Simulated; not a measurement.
Single-point calculation, with input and output: WS$_{2}$

System: WS$_{2}$ (P6₃/mmc, 6 atoms in the cell).
Method: DFT, PBE, dispersion d3bj, plane waves, PAW, no spin polarisation.

The structure derives from an entry of the Crystallography Open Database. Figures and captions count atoms from 1; the log counts them from 0 in places.

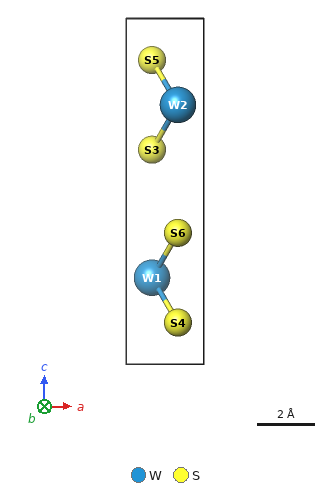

Figure 1. The structure as given in the input (ball-and-stick view of the cell of the calculation, along the b axis; atoms are numbered from 1 in the order of the input). Near neighbours in the crystal (not all of them lie inside the picture): W has 6 S at 2.41 Å; S has 3 W at 2.41 Å.

### Summary

| quantity | value |
| --- | --- |
| outcome | converged |
| space group (tolerance 0.01 Å) | P6₃/mmc (194) |
| electrons treated | 52 |
| free energy | −24385.3245 eV |
| Fermi energy | 12.515 eV |
| gap on the k-point mesh | 1.01 eV |
| pressure | −0.01 GPa |
| largest force (length of the vector) | 0.002 eV/Å |
| hardware | 2 threads of INTEL XEON PLATINUM @ 2.10GHz (Emerald Rapids), 24 GiB of memory available, shared host |
| wall time | 17 s (CPU time 33 s) |
| peak memory | 1.2 GiB |

### Notes

Settings chosen away from the usual ones: kpoints.mp_grid.grid set to [18, 18, 3] (from [12, 12, 2]); basis.ecutwfc set to 51.4 Ry (from 420); kpoints.mp_grid.shift set to [0.5, 0.5, 0.5]. The program warns: the k-point mesh lowers the symmetry that the run can use. Spin–orbit coupling is left out, which matters for W.

### The input
```yaml
crystal:
  lattice:
    - [3.1537883886, 0.0, 0.0]
    - [-1.5768941943, 2.7312608627, 0.0]
    - [0.0, 0.0, 12.1447638329]
  atoms:
    - { symbol: W, position: [0.3333333333, 0.6666666667, 0.25] }
    - { symbol: W, position: [0.6666666667, 0.3333333333, 0.75] }
    - { symbol: S, position: [0.3333333333, 0.6666666667, 0.6203213313] }
    - { symbol: S, position: [0.6666666667, 0.3333333333, 0.1203213313] }
    - { symbol: S, position: [0.3333333333, 0.6666666667, 0.8796786687] }
    - { symbol: S, position: [0.6666666667, 0.3333333333, 0.3796786687] }
basis:
  ecutwfc: "51.4 Ry"
kpoints:
  mp_grid: { grid: [18, 18, 3], shift: [0.5, 0.5, 0.5] }
hamiltonian:
  xc: pbe
  dispersion: d3bj
scf:
  occupations: { method: gaussian, width: 0.02 }
output:
  forces: true
  eigenvalues: true
  stress: true
```

Command:
```bash
dft run input.yaml --threads 2 --pin off --max-ram 5120MiB --backend cpu --events-out ev --progress --plain --runs-dir out
```

### Output
```
Warning: crystal.symmetry: narrowed to the stabiliser of the k-point mesh — unitary ops 24 → 8; excluded 16 operations that carry a point of the 18×18×3 mesh (shift [0.5, 0.5, 0.5]) off the mesh (the run samples exactly the mesh kpoints.mp_grid names, as under crystal.symmetry.detect: false, and its converged state has the mesh's symmetry, not the crystal's; ε∞, the Born charges and the force constants of a linear response (`dielectric:` by the response, `phonons.method: dfpt`) are averaged over those of the crystal's operations that the state keeps within a tolerance, where `mesh_tensors`, `unaveraged_element` or `gamma_mean_max_change_ev_ang2` stands beside them; a row that `dielectric.field_direction` solves alone is averaged likewise, with nothing beside; a Γ-centred mesh of equal divisions is mapped onto itself by every operation and keeps the whole group, as does a half-shifted one under kpoints.further_shifts: images)
Engine: dft, x86_64-unknown-linux-gnu
Pseudopotentials: kind: paw
Pseudopotential: W, paw, valence charge 14, recommended cutoff 420 eV (normal), W.paw
Pseudopotential: S, paw, valence charge 6, recommended cutoff 420 eV (normal), S.paw
Functional definition: PBE
  parameter kappa = 0.804
  parameter beta = 0.06672455060314922
  exchange = pbe_x(kappa = kappa, mu = beta*pi^2/3)
  correlation = pbe_c(beta = beta)
Crystal: 6 atoms, lattice volume = 104.613 Å³
Basis set: ecut = 699.3326265218916 eV, 4385 PW (Γ), exchange–correlation on 60×60×216 points (8 copies of the dense FFT grid, shifted against one another)
Bands: 32, of which v1, the nominal top of the filled ones, is band 26 counted from 1 (25 counted from 0)
Symmetry: 8 space group operations
k-points: 180 of 972
Non-local potential: W, projectors of the file, l = 0: 3, l = 1: 2, l = 2: 2, l = 3: 1
Non-local potential: S, projectors of the file, l = 0: 2, l = 1: 2, l = 2: 2
PAW form: soft (Blöchl's): semilocal exchange-correlation on the pseudo side does not see the compensation charge
PAW one-centre angular grid: W, 590 points (default); XC on 64 Gauss nodes
PAW one-centre angular grid: S, 110 points (default); XC on 64 Gauss nodes
Initial density: superposition of atomic densities (neutral atoms: chi_scale 0, normalization atom), corrected by the library's trained network
Initial wavefunctions: pseudopotential atomic-orbital guess
Functional: x = pbe(κ = 0.804, μ = 0.2195149727645171), c = pbe(β = 0.06672455060314922)
SCF iter   1: F=—  HF=-24385.314410 eV  |F-HF|=—  |Δ(HF+E_count)|=         —  Δρ=5.22e-3  dr2=1.04e-2  ethr=1.77e-3  ⟨swp⟩=6.7  Hψ=27628  notcnv=0
preconditioner: auto → Resta (q_TF=auto, 2.428 Å⁻¹)  ε∞=7.6  [insulator: Δε(μ)=1.012 eV  Ē_g=8.454 eV  σ=0.020 eV  W_gap=1.00  n_scr=26 (ndim 8)  ℏωp=21.8 eV  f_vac=0.012  D(μ)=0.00/eV (n_scr^D=0)  ε∞_Penn≈7.6]
SCF iter   2: F=—  HF=-24385.319784 eV  |F-HF|=—  |Δ(HF+E_count)|=   5.37e-3  Δρ=2.88e-3  dr2=2.45e-3  ethr=1.99e-5  ⟨swp⟩=2.1  Hψ=10063  notcnv=0  defer=273
SCF iter   3: F=—  HF=-24385.324116 eV  |F-HF|=—  |Δ(HF+E_count)|=   4.33e-3  Δρ=7.40e-4  dr2=3.45e-4  ethr=4.72e-6  ⟨swp⟩=2.0  Hψ=8846  notcnv=0  defer=273
SCF iter   4: F=—  HF=-24385.324341 eV  |F-HF|=—  |Δ(HF+E_count)|=   2.25e-4  Δρ=1.00e-4  dr2=2.07e-5  ethr=6.64e-7  ⟨swp⟩=2.0  Hψ=8245  notcnv=0  defer=273
SCF iter   5: F=—  HF=-24385.324494 eV  |F-HF|=—  |Δ(HF+E_count)|=   1.53e-4  Δρ=3.45e-5  dr2=1.39e-6  ethr=3.97e-8  ⟨swp⟩=2.0  Hψ=7697  notcnv=0  defer=273
SCF iter   6: F=—  HF=-24385.324494 eV  |F-HF|=—  |Δ(HF+E_count)|=   7.66e-7  Δρ=1.01e-5  dr2=1.30e-7  ethr=2.68e-9  ⟨swp⟩=2.0  Hψ=8404  notcnv=0  defer=273
SCF iter   7: F=-24385.324494 eV  HF=-24385.324494 eV  |F-HF|=3.50e-9  |Δ(HF+E_count)|=   8.57e-8  Δρ=1.54e-6  dr2=2.73e-9  ethr=1.92e-10  ⟨swp⟩=9.1  Hψ=24095  notcnv=0
SCF 1 converged in 7 iterations: F = -24385.324494 eV  dr2 = 2.73e-9
  greatest PAW one-centre occupation: 1.000 electrons in one spin orbital (limit 2), on the W atom at site 1 (counted from 0), in its partial waves of l = 0
```

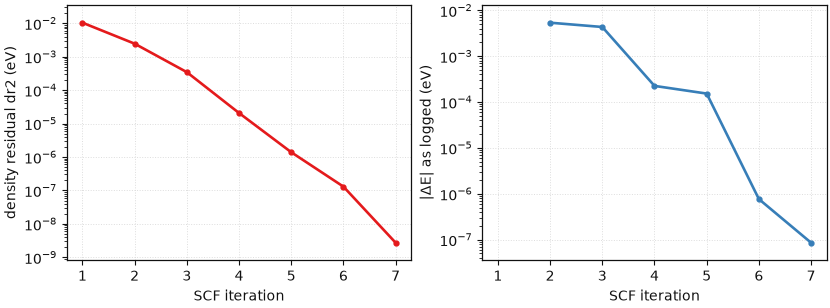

Figure 2. Convergence of the self-consistent field: density residual dr2 and size of the energy change against the SCF iteration. The residual falls at every step.

```
SCF converged after 7 iterations
Free energy (F): -24385.324494 eV
Harris-Foulkes:  -24385.324494 eV  (|F-HF|=3.50e-9)
Internal energy: -24385.324494 eV  (E = F + TS)
E sigma→0 (E₀):  -24385.324494 eV
Fermi energy:    12.514691 eV
--- Per-component energies (eV) ---
  E_band       = -357.444098
  E_kinetic    = 1334.679309
  E_local      = -3362.058603  (includes V_loc(G=0)·N_el)
  E_nonlocal   = 114.781207
  E_hartree    = 1328.387417
  E_xc         = -925.259170
  E_vxc        = -831.381295  (∫ρ·V_xc dr)
  E_paw        = -19526.314138  (= ΣΔE_a)
  E_vpaw       = -270.241373  (= ΣTr[D̂ρ^β])
  E_aug_tail   = -0.000013  (compensation charges beyond the density's cutoff)
  E_ewald      = -3346.929486
  E_disp       = -2.611018  (pairwise vdW)
  E_smearing   = -0.000000  (= −TS)
  E_closure    = 0.000000  (closes the sum)
  Σ components = -24385.324494   (vs F -24385.324494, Δ=0.00e0)
--- Forces (eV/Å), atoms counted from 1 ---
  atom   1  W     -0.00000051     0.00000030     0.00000000
  atom   2  W      0.00000051    -0.00000030     0.00000000
  atom   3  S     -0.00000028     0.00000016     0.00190416
  atom   4  S      0.00000028    -0.00000016     0.00190416
  atom   5  S     -0.00000028     0.00000016    -0.00190416
  atom   6  S      0.00000028    -0.00000016    -0.00190416
  max |Σ_I F_I| component: 8.00e-19 eV/Å
--- Stress (GPa, compression-positive) ---
        0.011274       0.000007       0.000000
        0.000007       0.011283       0.000000
        0.000000       0.000000      -0.045374
  P = ⅓ Tr σ = -0.0076 GPa (-0.076 kbar)
--- Band table (eV; the first three rows and the last of 180) ---
  k-point 0: bands = ["-62.5223", "-62.5223", "-26.8212", "-26.8212", "-26.6489", "-26.6489", "-26.6423", "-26.6423", "-3.5864", "-3.3435", "-2.0756", "-1.6260", "4.4139", "5.4374", "8.1661", "8.4466", "8.4643", "8.5936", "8.6101", "9.5803", "9.7159", "9.7770", "9.8511", "10.3120", "11.1462", "11.9548", "14.2786", "14.2906", "14.3035", "14.3316", "14.3897", "14.4189"]
  k-point 1: bands = ["-62.5223", "-62.5223", "-26.8212", "-26.8212", "-26.6489", "-26.6489", "-26.6423", "-26.6423", "-3.4792", "-3.4792", "-1.8404", "-1.8404", "4.8593", "4.8593", "8.4553", "8.4553", "8.6016", "8.6016", "8.9997", "8.9997", "9.7462", "9.7462", "9.8675", "9.8675", "11.7088", "11.7088", "14.2806", "14.2806", "14.3441", "14.3441", "14.3951", "14.3951"]
  k-point 2: bands = ["-62.5209", "-62.5209", "-26.8162", "-26.8162", "-26.6762", "-26.6762", "-26.6488", "-26.6488", "-3.4561", "-3.2137", "-2.0186", "-1.5838", "4.5682", "5.5871", "7.9830", "8.1196", "8.1480", "8.7160", "8.7389", "9.1660", "9.5020", "9.5698", "9.8545", "10.4335", "11.1075", "11.6970", "14.0723", "14.1798", "14.2046", "14.2868", "14.2969", "14.4078"]
  k-point 179: bands = ["-62.5037", "-62.5037", "-27.0031", "-27.0031", "-26.7547", "-26.7547", "-26.7260", "-26.7260", "-1.3279", "-1.3279", "-1.0598", "-1.0598", "4.7976", "4.7976", "6.0009", "6.0009", "6.9807", "6.9807", "7.9756", "7.9756", "9.1192", "9.1192", "10.1481", "10.1481", "10.3938", "10.3938", "14.3425", "14.3425", "14.7391", "14.7391", "15.4529", "15.4529"]
```

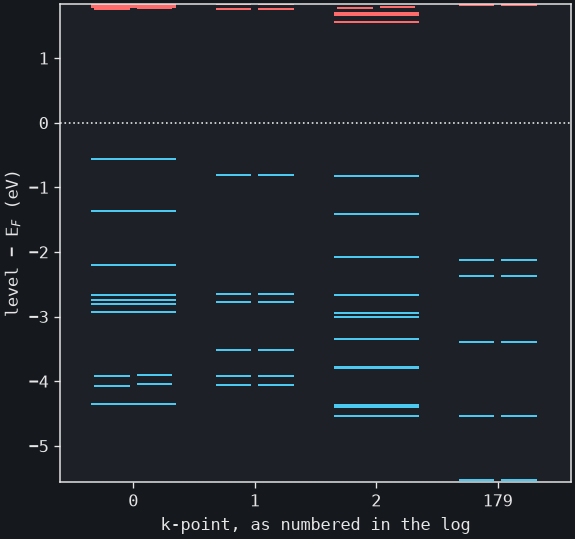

Figure 3. Kohn–Sham levels near the Fermi level (dotted) at the few k-points that the log prints; levels within 0.02 eV of each other stand side by side. Among these points the highest filled and lowest empty levels are 2.12 eV apart; the gap on the full mesh, 1.01 eV, has an edge at a point that isn't printed.
